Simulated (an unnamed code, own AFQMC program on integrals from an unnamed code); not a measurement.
# SiGeH3 (doublet): quantum Monte Carlo beside coupled cluster at scale of all distances = 1.475, cc-pVDZ

Aim: compute SiGeH3 (doublet) with auxiliary-field quantum Monte Carlo on the same integrals as coupled cluster, and set the energies side by side.

The runs use the unnamed code, Gaussian basis, and an in-house AFQMC program on its integrals; all values are calculated; cc-pVDZ, frozen cores.

The runs, in order: PBE (unrestricted); r2SCAN (unrestricted); PBE0 (unrestricted); B3LYP (unrestricted); B2PLYP (unrestricted); CCSD(T) on UHF; Phaseless AFQMC, CISD trial on UHF; Phaseless AFQMC, single-determinant trial on UHF; CCSD(T) on ROHF; Phaseless AFQMC, CISD trial on ROHF.

11 further runs of the same task are left out: 8 that didn't finish, 3 set aside as unsound or not needed. Runs told in other sessions of the task aren't counted.

### Step 1. What is computed

The geometry derives from a PBE0/def2-TZVP stationary point (not a proven minimum). All distances are scaled together. No spin-orbit coupling is included. The filled d shell of Ge may be among the frozen orbitals whatever the setting's name suggests.

5 atoms, charge 0, spin multiplicity 2.

Atoms are counted from 1 here; the program's logs count them from 0.

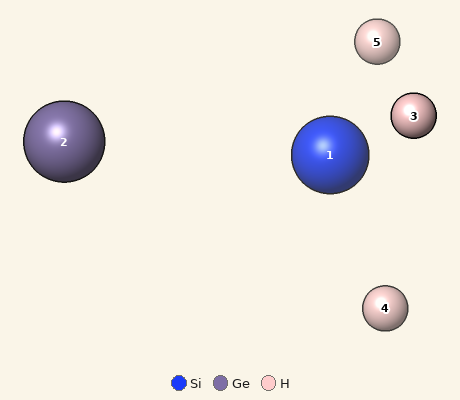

The geometry (silicon blue, germanium purple, hydrogen pink); atoms are numbered from 1 in the order of the file.

### Step 2. PBE (unrestricted)

File in.yaml:

```yaml
crystal:
  periodic: [false, false, false]
  atoms:
    - {symbol: Si, position_ang: [-0.008763, 0.000000, 2.496995]}
    - {symbol: Ge, position_ang: [-0.002162, 0.000000, -1.102355]}
    - {symbol: H, position_ang: [2.156040, -0.000046, 2.944657]}
    - {symbol: H, position_ang: [-0.877972, 1.776312, 3.461340]}
    - {symbol: H, position_ang: [-0.878047, -1.776274, 3.461340]}
basis:
  gaussian: {orbitals: cc-pVDZ}
magnetization: {spin_polarized: true, initial_magnetization: 1}
hamiltonian: {xc: {name: PBE}}
output: {orbitals: {seedname: orbitals}}
```

The run is started by

```bash
$ dft run in.yaml --threads 1 --pin off --events-out ev --progress --plain --max-ram 1382MiB
```

Standard output:

```text
Functional definition: PBE
  name "PBE"
  cite "Perdew, Burke & Ernzerhof, Phys. Rev. Lett. 77, 3865 (1996) doi:10.1103/PhysRevLett.77.3865"
  parent pbe
  parameter kappa = 0.804
  parameter beta = 0.06672455060314922
  exchange = pbe_x(kappa = kappa, mu = beta*pi^2/3)
  correlation = pbe_c(beta = beta)
787 factors; their error is unknown
mean field evaluation 1: about -64415.5777 eV, gradient 1.8e1 eV
mean field evaluation 2: about -64312.2662 eV, gradient 6.7e1 eV
mean field evaluation 4: about -64393.6858 eV, gradient 5.0e1 eV
mean field evaluation 8: about -64423.0547 eV, gradient 3.7e-1 eV
mean field evaluation 16: about -64423.0436 eV, gradient 2.2e-1 eV
mean field evaluation 32: about -64423.0551 eV, gradient 3.5e-4 eV
mean field evaluation 64: about -64423.0410 eV, gradient 2.2e-1 eV
mean field evaluation 96: about -64421.6856 eV, gradient 5.9e0 eV
mean field evaluation 128: about -64423.0270 eV, gradient 6.1e-1 eV
mean field evaluation 160: about -64422.2032 eV, gradient 2.3e0 eV
mean field -64423.05513154 eV, -2367.5036085691 hartree, gradient 7.9e-6 eV, S^2 0.853399; 11 other end points of the search recorded, 0 dependent functions left out
reference -64423.05517366 eV, -2367.5036101167 hartree; 25, 24 occupied and 35, 36 virtual orbitals, 787 factors
Total energy: -64423.05517366 eV, -2367.5036101167 hartree
```

Wall time 42 s (1 thread of AMD EPYC, shared host).

From the report: ⟨S²⟩ of the determinant 0.853 (pure doublet: 0.75).

### Step 3. r2SCAN (unrestricted)

Changes to in.yaml since step 2:

```diff
@@ -11,3 +11,2 @@
 magnetization: {spin_polarized: true, initial_magnetization: 1}
-hamiltonian: {xc: {name: PBE}}
-output: {orbitals: {seedname: orbitals}}
+hamiltonian: {xc: {name: r2SCAN}}
```

The command is unchanged.

Standard output:

```text
Functional definition: r2SCAN
  name "r2SCAN"
  cite "Furness, Kaplan, Ning, Perdew & Sun, J. Phys. Chem. Lett. 11, 8208 (2020) doi:10.1021/acs.jpclett.0c02405"
  cite "Furness, Kaplan, Ning, Perdew & Sun, J. Phys. Chem. Lett. 11, 9248 (2020) doi:10.1021/acs.jpclett.0c03077"
  parent r2scan
  parameter k0 = 0.174
  parameter k1 = 0.065
  parameter a1 = 4.9479
  exchange = r2scan_x(k0 = k0, k1 = k1, a1 = a1)
  correlation = r2scan_c
787 factors; their error is unknown
mean field evaluation 1: about -64427.7765 eV, gradient 1.6e1 eV
mean field evaluation 2: about -64328.2587 eV, gradient 6.5e1 eV
mean field evaluation 4: about -64409.5167 eV, gradient 4.6e1 eV
mean field evaluation 8: about -64434.1375 eV, gradient 7.8e-1 eV
mean field evaluation 16: about -64434.1664 eV, gradient 2.6e-5 eV
mean field evaluation 32: about -64434.1772 eV, gradient 3.2e-2 eV
mean field evaluation 64: about -64434.1664 eV, gradient 1.3e-3 eV
mean field evaluation 96: about -64433.1267 eV, gradient 6.4e-1 eV
mean field evaluation 128: about -64431.1503 eV, gradient 7.7e0 eV
mean field evaluation 160: about -64433.1178 eV, gradient 7.0e-1 eV
mean field -64434.17800645 eV, -2367.9123666824 hartree, gradient 2.4e-6 eV, S^2 1.084437; 13 other end points of the search recorded, 0 dependent functions left out
reference -64434.17801979 eV, -2367.9123671728 hartree; 25, 24 occupied and 35, 36 virtual orbitals, 787 factors
Total energy: -64434.17801979 eV, -2367.9123671728 hartree
```

It took 2 min on 1 thread of AMD EPYC, shared host.

From the report: ⟨S²⟩ of the determinant 1.084 (pure doublet: 0.75).

### Step 4. PBE0 (unrestricted)

Changes to in.yaml since step 3:

```diff
@@ -11,2 +11,3 @@
 magnetization: {spin_polarized: true, initial_magnetization: 1}
-hamiltonian: {xc: {name: r2SCAN}}
+hamiltonian: {xc: {name: PBE0}}
+output: {orbitals: {seedname: orbitals}}
```

The command is unchanged.

Standard output:

```text
Functional definition: PBE0
  name "PBE0"
  cite "Adamo & Barone, J. Chem. Phys. 110, 6158 (1999) doi:10.1063/1.478522"
  cite "Perdew, Burke & Ernzerhof, Phys. Rev. Lett. 77, 3865 (1996) doi:10.1103/PhysRevLett.77.3865"
  parent pbe
  parameter a = 0.25
  parameter kappa = 0.804
  parameter beta = 0.06672455060314922
  exchange = (1 - a)*pbe_x(kappa = kappa, mu = beta*pi^2/3) + a*exact_x
  correlation = pbe_c(beta = beta)
640 factors; integrals over basis functions are off by at most 1.7e-3 eV
mean field evaluation 1: about -64418.3307 eV, gradient 1.6e1 eV
mean field evaluation 2: about -64324.9095 eV, gradient 6.3e1 eV
mean field evaluation 4: about -64423.7078 eV, gradient 7.2e0 eV
mean field evaluation 8: about -64424.6849 eV, gradient 4.8e-1 eV
mean field evaluation 16: about -64424.7039 eV, gradient 1.4e-2 eV
mean field evaluation 32: about -64424.7042 eV, gradient 2.4e-1 eV
mean field evaluation 64: about -64423.7067 eV, gradient 7.3e-1 eV
mean field evaluation 96: about -64424.3249 eV, gradient 2.8e0 eV
mean field -64424.71395104 eV, -2367.5645690611 hartree, gradient 7.1e-6 eV, S^2 1.132202; 9 other end points of the search recorded, 0 dependent functions left out
reference -64424.71398339 eV, -2367.5645702500 hartree; 25, 24 occupied and 35, 36 virtual orbitals, 640 factors
Total energy: -64424.71398339 eV, -2367.5645702500 hartree
```

Run time: 50 s. Hardware: 1 thread of AMD EPYC, shared host.

From the report: ⟨S²⟩ of the determinant 1.132 (pure doublet: 0.75).

### Step 5. B3LYP (unrestricted)

Changes to in.yaml since step 4:

```diff
@@ -11,3 +11,2 @@
 magnetization: {spin_polarized: true, initial_magnetization: 1}
-hamiltonian: {xc: {name: PBE0}}
-output: {orbitals: {seedname: orbitals}}
+hamiltonian: {xc: {name: B3LYP}}
```

The command is unchanged.

Standard output:

```text
Functional definition: B3LYP
  name "B3LYP"
  cite "Stephens, Devlin, Chabalowski & Frisch, J. Phys. Chem. 98, 11623 (1994) doi:10.1021/j100096a001"
  cite "Becke, Phys. Rev. A 38, 3098 (1988) doi:10.1103/PhysRevA.38.3098"
  cite "Lee, Yang & Parr, Phys. Rev. B 37, 785 (1988) doi:10.1103/PhysRevB.37.785"
  cite "Vosko, Wilk & Nusair, Can. J. Phys. 58, 1200 (1980) doi:10.1139/p80-159"
  parameter a0 = 0.2
  parameter ax = 0.72
  parameter ac = 0.81
  exchange = (1 - a0 - ax)*slater_x + ax*b88_x + a0*exact_x
  correlation = (1 - ac)*vwn_rpa_c + ac*lyp_c
640 factors; integrals over basis functions are off by at most 1.7e-3 eV
mean field evaluation 1: about -64430.6574 eV, gradient 1.7e1 eV
mean field evaluation 2: about -64334.4525 eV, gradient 6.3e1 eV
mean field evaluation 4: about -64434.7325 eV, gradient 1.2e1 eV
mean field evaluation 8: about -64437.4698 eV, gradient 6.6e-1 eV
mean field evaluation 16: about -64437.4949 eV, gradient 3.7e-2 eV
mean field evaluation 32: about -64437.4950 eV, gradient 1.5e-4 eV
mean field evaluation 64: about -64433.7064 eV, gradient 6.8e0 eV
mean field evaluation 96: about -64436.5808 eV, gradient 1.4e-1 eV
mean field evaluation 128: about -64437.4670 eV, gradient 3.1e-1 eV
mean field evaluation 160: about -64436.4768 eV, gradient 2.3e-2 eV
mean field -64437.49504266 eV, -2368.0342655148 hartree, gradient 8.8e-6 eV, S^2 1.015707; 12 other end points of the search recorded, 0 dependent functions left out
reference -64437.49533168 eV, -2368.0342761363 hartree; 25, 24 occupied and 35, 36 virtual orbitals, 640 factors
Total energy: -64437.49533168 eV, -2368.0342761363 hartree
```

Wall time 62 s (1 thread of AMD EPYC, shared host).

From the report: ⟨S²⟩ of the determinant 1.016 (pure doublet: 0.75).

### Step 6. B2PLYP (unrestricted)

Changes to in.yaml since step 5:

```diff
@@ -11,2 +11,3 @@
 magnetization: {spin_polarized: true, initial_magnetization: 1}
-hamiltonian: {xc: {name: B3LYP}}
+hamiltonian: {xc: {name: B2PLYP}}
+correlation: {electrons: outside_noble_gas}
```

Launched as before.

Standard output:

```text
Functional definition: B2PLYP
  name "B2PLYP"
  cite "Grimme, J. Chem. Phys. 124, 034108 (2006) doi:10.1063/1.2148954"
  cite "Becke, Phys. Rev. A 38, 3098 (1988) doi:10.1103/PhysRevA.38.3098"
  cite "Lee, Yang & Parr, Phys. Rev. B 37, 785 (1988) doi:10.1103/PhysRevB.37.785"
  parameter a = 0.53
  parameter c = 0.27
  exchange = (1 - a)*b88_x + a*exact_x
  correlation = (1 - c)*lyp_c + c*(mp2_os + mp2_ss)
640 factors; integrals over basis functions are off by at most 1.7e-3 eV
mean field evaluation 1: about -64412.5243 eV, gradient 1.5e1 eV
mean field evaluation 2: about -64412.5281 eV, gradient 1.5e1 eV
mean field evaluation 4: about -64417.1998 eV, gradient 4.0e0 eV
mean field evaluation 8: about -64418.2554 eV, gradient 9.5e-1 eV
mean field evaluation 16: about -64418.6556 eV, gradient 4.0e-4 eV
mean field evaluation 32: about -64418.6631 eV, gradient 2.2e-2 eV
mean field evaluation 64: about -64418.6658 eV, gradient 2.0e-2 eV
mean field evaluation 96: about -64418.4782 eV, gradient 8.4e-2 eV
mean field evaluation 128: about -64414.9526 eV, gradient 7.2e0 eV
mean field evaluation 160: about -64418.4535 eV, gradient 1.2e0 eV
mean field evaluation 192: about -64418.1692 eV, gradient 2.8e0 eV
mean field -64418.66586729 eV, -2367.3423060829 hartree, gradient 1.8e-9 eV, S^2 1.511392; 11 other end points of the search recorded, 0 dependent functions left out
19 core orbitals not correlated: weight in the atoms' cores, before any rotation towards them, 1.000 or more for the frozen orbitals, at most 0.000 for the correlated occupied ones
reference -64418.66605169 eV, -2367.3423128593 hartree; 6, 5 occupied and 35, 36 virtual orbitals, 640 factors
second order -5.46994426 eV of doubles, -0.00000000 eV of singles
Total energy: -64420.14293664 eV, -2367.3965873802 hartree
```

Wall time 1.8 min (1 thread of AMD EPYC, shared host).

From the report: ⟨S²⟩ of the determinant 1.511 (pure doublet: 0.75). The determinant of B2PLYP (⟨S²⟩ 1.51) is far from a pure spin state, so its energy mixes those of several spin states; that is harmless only where they are near-degenerate.

### Step 7. CCSD(T) on UHF

Changes to in.yaml since step 6:

```diff
@@ -11,3 +11,2 @@
 magnetization: {spin_polarized: true, initial_magnetization: 1}
-hamiltonian: {xc: {name: B2PLYP}}
-correlation: {electrons: outside_noble_gas}
+correlation: {method: ccsd_t, electrons: outside_noble_gas, hamiltonian_folder: ham}
```

Launched as before.

Standard output:

```text
Functional definition: HF
  name "HF"
  cite "Fock, Z. Phys. 61, 126 (1930) doi:10.1007/BF01340294"
  parent pbe
  exchange = exact_x
  correlation = 0
640 factors; integrals over basis functions are off by at most 1.7e-3 eV
mean field evaluation 1: about -64368.1234 eV, gradient 1.3e1 eV
mean field evaluation 2: about -64368.1321 eV, gradient 1.3e1 eV
mean field evaluation 4: about -64372.4562 eV, gradient 3.9e0 eV
mean field evaluation 8: about -64373.6872 eV, gradient 2.0e0 eV
mean field evaluation 16: about -64374.2516 eV, gradient 1.7e0 eV
mean field evaluation 32: about -64374.5282 eV, gradient 8.8e-2 eV
mean field evaluation 64: about -64372.7164 eV, gradient 6.3e0 eV
mean field evaluation 96: about -64373.9398 eV, gradient 1.1e0 eV
mean field evaluation 128: about -64369.1144 eV, gradient 1.6e1 eV
mean field evaluation 160: about -64374.5281 eV, gradient 2.6e-5 eV
mean field evaluation 192: about -64374.5361 eV, gradient 1.8e-2 eV
mean field evaluation 224: about -64371.9439 eV, gradient 9.0e0 eV
mean field evaluation 256: about -64373.4033 eV, gradient 4.8e0 eV
mean field evaluation 288: about -64374.2212 eV, gradient 4.6e-1 eV
mean field evaluation 320: about -64369.6179 eV, gradient 9.2e0 eV
mean field evaluation 352: about -64374.0942 eV, gradient 2.3e0 eV
mean field evaluation 384: about -64372.4129 eV, gradient 1.6e0 eV
mean field evaluation 416: about -64373.2812 eV, gradient 6.0e-2 eV
mean field evaluation 448: about -64372.4061 eV, gradient 5.8e0 eV
mean field evaluation 480: about -64371.8835 eV, gradient 5.4e-1 eV
mean field evaluation 512: about -64373.2777 eV, gradient 1.4e-2 eV
mean field evaluation 544: about -64372.5693 eV, gradient 8.6e-1 eV
mean field evaluation 576: about -64372.6735 eV, gradient 2.8e-2 eV
mean field evaluation 608: about -64372.4958 eV, gradient 3.7e0 eV
mean field evaluation 640: about -64373.3259 eV, gradient 2.1e0 eV
mean field evaluation 672: about -64373.6186 eV, gradient 2.5e0 eV
mean field evaluation 704: about -64373.7380 eV, gradient 1.4e-1 eV
mean field evaluation 736: about -64372.6825 eV, gradient 2.3e-3 eV
mean field evaluation 768: about -64372.0934 eV, gradient 4.7e0 eV
mean field evaluation 800: about -64373.9809 eV, gradient 1.0e0 eV
mean field evaluation 832: about -64373.2633 eV, gradient 8.9e-1 eV
mean field evaluation 864: about -64373.2620 eV, gradient 3.5e-1 eV
mean field evaluation 896: about -64373.2790 eV, gradient 1.1e-1 eV
mean field evaluation 928: about -64372.2530 eV, gradient 8.8e0 eV
mean field evaluation 960: about -64369.7456 eV, gradient 1.2e1 eV
mean field evaluation 992: about -64374.1992 eV, gradient 3.3e-1 eV
mean field evaluation 1024: about -64373.2331 eV, gradient 2.0e-4 eV
mean field -64374.53778312 eV, -2365.7206289009 hartree, gradient 9.9e-10 eV, S^2 2.201439; 26 other end points of the search recorded, 0 dependent functions left out
determinant -64374.53778312 eV, -2365.7206289009 hartree, with singles and doubles -64379.94414705 eV, -2365.9193091107 hartree
determinant -64374.52813510 eV, -2365.7202743424 hartree, with singles and doubles -64379.93531063 eV, -2365.9189843781 hartree
determinant -64374.24653170 eV, -2365.7099256086 hartree, with singles and doubles -64379.85495098 eV, -2365.9160312153 hartree
determinant -64374.21126652 eV, -2365.7086296369 hartree, with singles and doubles -64379.83858900 eV, -2365.9154299239 hartree
determinant -64374.20095264 eV, -2365.7082506088 hartree, with singles and doubles -64379.52818201 eV, -2365.9040226775 hartree
determinant -64374.19859828 eV, -2365.7081640876 hartree, with singles and doubles -64379.91397461 eV, -2365.9182002938 hartree
determinant -64374.09708369 eV, -2365.7044334955 hartree, with singles and doubles -64379.69772352 eV, -2365.9102532130 hartree
determinant -64373.73818742 eV, -2365.6912443009 hartree, with singles and doubles -64379.15178065 eV, -2365.8901901825 hartree
determinant -64373.27779433 eV, -2365.6743251669 hartree, with singles and doubles -64378.11069996 eV, -2365.8519311726 hartree
determinant -64373.23312068 eV, -2365.6726834404 hartree, with singles and doubles -64378.06926670 eV, -2365.8504085287 hartree
determinant -64372.73209287 eV, -2365.6542710082 hartree, with singles and doubles -64377.53470350 eV, -2365.8307636933 hartree
determinant -64372.68248799 eV, -2365.6524480624 hartree, with singles and doubles -64377.65317694 eV, -2365.8351175121 hartree
determinant -64372.67330454 eV, -2365.6521105766 hartree, with singles and doubles -64377.47080272 eV, -2365.8284153829 hartree
determinant -64372.61693916 eV, -2365.6500391871 hartree, with singles and doubles -64377.59276046 eV, -2365.8328972473 hartree
determinant -64371.81021296 eV, -2365.6203925461 hartree, with singles and doubles -64377.59753573 eV, -2365.8330727350 hartree
determinant -64371.76247132 eV, -2365.6186380731 hartree, with singles and doubles -64377.34520876 eV, -2365.8237998902 hartree
determinant -64374.53778312 eV, -2365.7206289009 hartree, with singles and doubles -64379.97376315 eV, -2365.9203974824 hartree
determinant -64374.52813510 eV, -2365.7202743424 hartree, with singles and doubles -64379.96481992 eV, -2365.9200688247 hartree
determinant -64374.24653170 eV, -2365.7099256086 hartree, with singles and doubles -64379.91897533 eV, -2365.9183840671 hartree
determinant -64374.21126652 eV, -2365.7086296369 hartree, with singles and doubles -64379.91696986 eV, -2365.9183103673 hartree
determinant -64374.20095264 eV, -2365.7082506088 hartree, with singles and doubles -64379.54378687 eV, -2365.9045961454 hartree
determinant -64374.19859828 eV, -2365.7081640876 hartree, with singles and doubles -64379.95639428 eV, -2365.9197591880 hartree
determinant -64374.09708369 eV, -2365.7044334955 hartree, with singles and doubles -64379.75277348 eV, -2365.9122762615 hartree
determinant -64374.22345917 eV, -2365.7090777086 hartree, with singles and doubles -64379.92860904 eV, -2365.9187380991 hartree
determinant -64374.22345917 eV, -2365.7090777086 hartree, with singles and doubles -64379.96252219 eV, -2365.9199843847 hartree
19 core orbitals not correlated: weight in the atoms' cores, before any rotation towards them, 1.000 or more for the frozen orbitals, at most 0.000 for the correlated occupied ones
reference -64374.53778312 eV, -2365.7206289009 hartree; 6, 5 occupied and 35, 36 virtual orbitals, 640 factors
second order -3.41659425 eV of doubles, -0.00000000 eV of singles
cycle   1  -5.43597938 eV  change    6.5e-7 eV  update   2.0e-6
perturbative correction -0.23711430 eV, -0.0087137897 hartree
WARN: the results are in doubt because among natural orbitals full CI differs from the method by -0.135 eV
Total energy: -64380.21087680 eV, -2365.9291112482 hartree
In doubt: among natural orbitals full CI differs from the method by -0.135 eV
```

Run time: 3.1 min. Hardware: 1 thread of AMD EPYC, shared host.

From the report: ⟨S²⟩ of the determinant 2.201 (pure doublet: 0.75); correlation -5.6731 eV; T1 0.091; largest double amplitude 0.09. The determinant of CCSD(T) (⟨S²⟩ 2.20) is far from a pure spin state, so its energy mixes those of several spin states; high orders of coupled cluster remove much of that, low ones don't. Mind the lines of doubt at the end of the log.

This run also writes the integrals to the folder ham.

### Step 8. Phaseless AFQMC, CISD trial on UHF

It reads the integrals that the CCSD(T) run on this determinant wrote.

The run is started by

```bash
$ afqmc ham --method phaseless --trial cisd --walkers 60 --populations 1 --least-time 40 --time-step 0.005 --steps-per-block 50 --equilibration-blocks 40 --max-blocks 300 --target-error 0.0008 --factor-cut 1e-05 --start spin_pure --seed 6546 --release-times 0.24,0.51,0.99,1.62,2.4 --release-step 0.03 --release-every 4 --taylor-order 6
```

Standard output:

```text
orbitals 41  electrons 6 5  factors 268 of 640
reference energy -2365.72062890 Eh
CCSD correlation -0.19976793 Eh in 23 cycles, weight of the determinant in the CISD state 0.6571
energy of the start -2365.861314 Eh
 block  time / (1/Eh)  mean weight  energy / Eh
     1     0.250  1.0001  -2365.878395
     2     0.500  1.0002  -2365.887398
     3     0.750  0.9999  -2365.896143
     4     1.000  0.9994  -2365.904882
     5     1.250  1.0014  -2365.910054
     6     1.500  0.9995  -2365.911478
     7     1.750  1.0008  -2365.916444
     8     2.000  0.9994  -2365.924759
     9     2.250  0.9992  -2365.921673
    10     2.500  1.0002  -2365.921159
    17     4.250  0.9984  -2365.928338
    25     6.250  0.9995  -2365.934287
    33     8.250  0.9972  -2365.952772
    41    10.250  1.0002  -2365.946997
    49    12.250  1.0011  -2365.939043
    57    14.250  1.0023  -2365.935487
    65    16.250  1.0000  -2365.933565
    73    18.250  0.9984  -2365.937966
    81    20.250  0.9995  -2365.936866
    89    22.250  1.0023  -2365.933781
    97    24.250  1.0002  -2365.929829
   105    26.250  1.0000  -2365.939061
   113    28.250  0.9993  -2365.919717
   121    30.250  1.0004  -2365.933234
   129    32.250  1.0025  -2365.932191
   137    34.250  0.9996  -2365.922879
   145    36.250  0.9990  -2365.932109
   153    38.250  1.0004  -2365.939949
   161    40.250  1.0001  -2365.953411
   169    42.250  1.0006  -2365.931298
   177    44.250  1.0021  -2365.935711
   185    46.250  0.9984  -2365.927759
   193    48.250  1.0014  -2365.931414
   201    50.250  1.0012  -2365.934612
   209    52.250  0.9975  -2365.936669
   217    54.250  1.0004  -2365.931179
   225    56.250  0.9981  -2365.932484
   233    58.250  0.9991  -2365.928380
   241    60.250  0.9996  -2365.928261
   249    62.250  1.0008  -2365.951170
   257    64.250  1.0008  -2365.942833
   265    66.250  0.9998  -2365.940190
   273    68.250  0.9991  -2365.933176
   281    70.250  1.0002  -2365.932180
   289    72.250  0.9992  -2365.932555
   297    74.250  1.0000  -2365.944155
   305    76.250  1.0001  -2365.923924
   313    78.250  1.0013  -2365.924529
   321    80.250  1.0008  -2365.925966
   329    82.250  1.0019  -2365.923389
   337    84.250  1.0015  -2365.936420
blocks merged  error / Eh  count
     1  0.000431  300
     2  0.000572  150
     4  0.000732  75
     8  0.000932  37
    16  0.001147  18
    32  0.001080  9
released: time / (1/Eh)  energy / Eh  error  mean overlap
  0.24  -2365.933934  0.000999  1.0020
  0.51  -2365.935116  0.001001  0.9943
  0.99  -2365.934422  0.001075  1.0266
  1.62  -2365.935160  0.001178  1.0254
  2.40  -2365.936714  0.001332  1.0232
energy -2365.934300 +/- 0.001147 Eh
```

Energy -64380.3521 ± 0.0312 eV. Caveats: constraint bias not in the error; large difference.

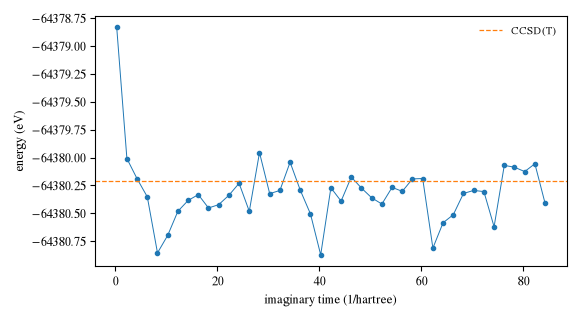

Block energies along the walk.

[end of part 1 of 2]
